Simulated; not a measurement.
## Energy of ScHg along a shift of atoms along one path

System: ScHg (2 atoms in the cell).
Method: DFT r2SCAN, scalar-relativistic, plane waves, PAW, no spin polarisation.

The 5 runs differ only in the geometry, by a shift of atoms along one path in a fixed cell. The shift s is measured from run 3: Sc1 moves along the Cartesian direction (0.71, 0.71, 0.00). The structure derives from an entry of the Crystallography Open Database.

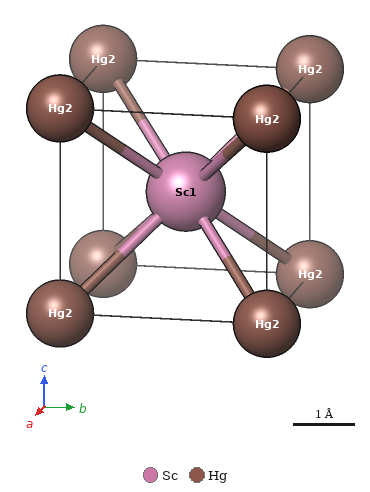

Figure 1. The structure of run 3 (ball-and-stick view of the cell of the calculation, seen slightly off an axis; atoms are numbered from 1 in the order of the input). An atom can appear more than once, as a periodic image.

## Input of run 3
```yaml
crystal:
  lattice:
    - [3.48, 0.0, 0.0]
    - [0.0, 3.48, 0.0]
    - [0.0, 0.0, 3.48]
  atoms:
    - { symbol: Sc, position: [0.5050797901, 0.5050797901, 0.5] }
    - { symbol: Hg, position: [0.0, 0.0, 0.0] }
basis:
  ecutwfc: 500
kpoints:
  mp_grid: { grid: [14, 14, 14] }
hamiltonian:
  xc: r2scan
scf:
  occupations: { method: gaussian, width: 0.15 }
output:
  forces: true
  stress: true
  eigenvalues: true
```

Command:
```bash
dft run input.yaml --threads 1 --pin off --max-ram 2560MiB --backend cpu --events-out ev --progress --plain --runs-dir out
```

Lattice vectors (Å) and fractional positions of run 3:
```
   3.480000    0.000000    0.000000
   0.000000    3.480000    0.000000
   0.000000    0.000000    3.480000
Sc  0.505080  0.505080  0.500000
Hg  0.000000  0.000000  0.000000
```

Run 4 differs from it as follows:
```diff
-    - { symbol: Sc, position: [0.5050797901, 0.5050797901, 0.5] }
+    - { symbol: Sc, position: [0.5304787406, 0.5304787406, 0.5] }
```

## Results, with one run withheld

```tsv
run	shift s of Sc1 (Å)	free energy per atom, from the lowest run given (meV)	pressure (GPa)	force along the path (eV/Å)
1	−0.2250	28.82	2.40	0.605
2	−0.1250	6.69	1.68	0.288
3	0.0000	0.00	1.46	−0.071
4	0.1250	?	?	?
5	0.1500	21.79	2.18	−0.521
```

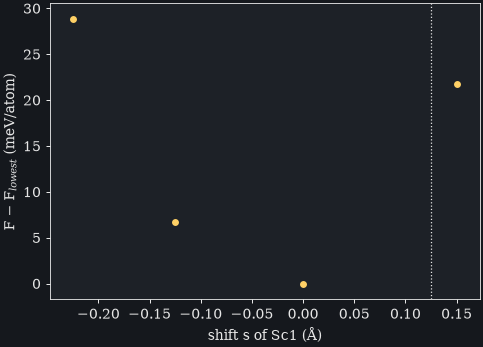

Figure 2. Free energy per atom of the runs given; the dotted line marks run 4.

Estimate the energy of run 4 from the others.

A quadratic polynomial in the coordinate, fitted to the 4 runs given, misses them by at most 0.11 meV per atom. With x = s + 0.0500, it reads F = −0.077168 − 36.848 x + 731.54 x² (meV per atom). At run 4 it gives 15.88 meV per atom, and the run itself gives 15.77. The slope of the fit gives a force −dF/ds of −0.438 eV/Å along the path (summed over the atoms that move), and the printed forces give −0.441 eV/Å. The fit has its minimum at s = −0.0248 Å.

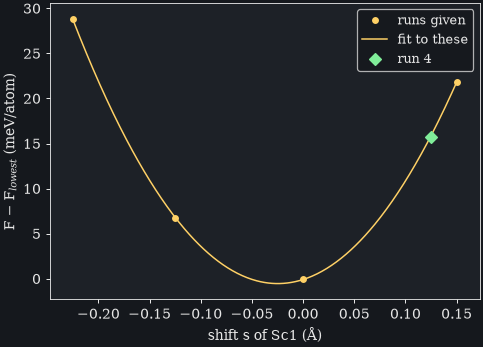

Figure 3. The fit and the withheld run.

## Output, shortened to warnings, some set-up lines, iterations and results (run 4)
```
Basis set: ecut = 500 eV, 1045 PW (Γ), exchange–correlation on 108×108×108 points (64 copies of the dense FFT grid, shifted against one another)
Symmetry: 4 space group operations
k-points: 456 of 2744 (time reversal used)
Initial density: superposition of atomic densities (neutral atoms: chi_scale 0, normalization atom), corrected by the library's trained network
[...]
SCF iter   1: F=—  HF=-15969.389139 eV  |F-HF|=—  |Δ(HF+E_count)|=         —  Δρ=1.37e-2  dr2=1.30e-1  dr2_τ=1.04e-2  ethr=1.77e-3  ⟨swp⟩=4.4  Hψ=34787  notcnv=0
SCF iter   2: F=—  HF=-15969.393754 eV  |F-HF|=—  |Δ(HF+E_count)|=   4.61e-3  Δρ=5.60e-3  dr2=2.61e-2  dr2_τ=1.17e-3  ethr=4.19e-4  ⟨swp⟩=2.0  Hψ=14603  notcnv=0
SCF iter   3: F=—  HF=-15969.389228 eV  |F-HF|=—  |Δ(HF+E_count)|=   4.53e-3  Δρ=1.96e-3  dr2=1.44e-3  dr2_τ=1.58e-4  ethr=8.41e-5  ⟨swp⟩=2.4  Hψ=12502  notcnv=0
SCF iter   4: F=—  HF=-15969.389684 eV  |F-HF|=—  |Δ(HF+E_count)|=   4.56e-4  Δρ=4.00e-4  dr2=1.08e-4  dr2_τ=5.39e-6  ethr=4.65e-6  ⟨swp⟩=3.0  Hψ=15911  notcnv=0
SCF iter   5: F=—  HF=-15969.389713 eV  |F-HF|=—  |Δ(HF+E_count)|=   2.95e-5  Δρ=1.06e-4  dr2=4.55e-6  dr2_τ=2.94e-7  ethr=3.50e-7  ⟨swp⟩=2.8  Hψ=14529  notcnv=0
SCF iter   6: F=—  HF=-15969.389718 eV  |F-HF|=—  |Δ(HF+E_count)|=   4.14e-6  Δρ=2.51e-5  dr2=2.60e-7  dr2_τ=1.14e-8  ethr=1.47e-8  ⟨swp⟩=2.1  Hψ=12278  notcnv=0
SCF iter   7: F=-15969.389718 eV  HF=-15969.389718 eV  |F-HF|=5.30e-8  |Δ(HF+E_count)|=   4.42e-7  Δρ=9.34e-6  dr2=3.36e-8  dr2_τ=1.34e-9  ethr=3.23e-10  ⟨swp⟩=5.4  Hψ=36404  …
SCF 1 converged in 7 iterations: F = -15969.389718 eV  dr2 = 3.36e-8
SCF converged after 7 iterations
Free energy (F): -15969.389718 eV
Harris-Foulkes:  -15969.389718 eV  (|F-HF|=5.30e-8)
Internal energy: -15969.371195 eV  (E = F + TS)
E sigma→0 (E₀):  -15969.380457 eV
Entropy (-TS):   -0.018523 eV (-9.261 meV/atom)
Fermi energy:    14.671716 eV
--- Per-component energies (eV) ---
  E_band       = -556.832210
  E_kinetic    = 865.696853
  E_local      = -3324.796648  (includes V_loc(G=0)·N_el)
  E_nonlocal   = 151.300058
  E_hartree    = 1367.330345
  E_xc         = -310.883699
  E_vxc        = -435.676416  (∫ρ·V_xc dr)
  E_paw        = -10932.822141  (= ΣΔE_a)
  E_vpaw       = -578.028876  (= ΣTr[D̂ρ^β])
  E_aug_tail   = 0.000380  (compensation charges beyond the density's cutoff)
  E_vtau       = 30.010650  (kinetic-family band-sum trace: ∫τ·v_τ [+ j·A + Jᵃ·Aᵃ] dr)
  E_ewald      = -3784.808925
  E_core_change = -0.387420  (= ΣΔE_core)
  E_smearing   = -0.018523  (= −TS)
  E_closure    = 0.000000  (closes the sum)
  Σ components = -15969.389718   (vs F -15969.389718, Δ=0.00e0)
--- Forces (eV/Å), atoms counted from 1 ---
  atom   1  Sc    -0.31166735    -0.31166735     0.00000000
  atom   2  Hg     0.31173492     0.31173492     0.00000000
  max |Σ_I F_I| component: 6.76e-5 eV/Å
--- Stress (GPa, compression-positive) ---
        1.912411       0.491995       0.000000
        0.491995       1.912411       0.000000
        0.000000       0.000000       2.125369
  P = ⅓ Tr σ = 1.9834 GPa (19.834 kbar)
```

Notes: Spin–orbit coupling is left out, which matters for Hg.

Cost: 5 timed runs behind this (r2SCAN single point; inputs of 2 atoms) took 78 to 83 s of wall time each (median 79 s), on one thread of Arm Neoverse V1. The hosts were shared, so the times are rough. The program was a development build.
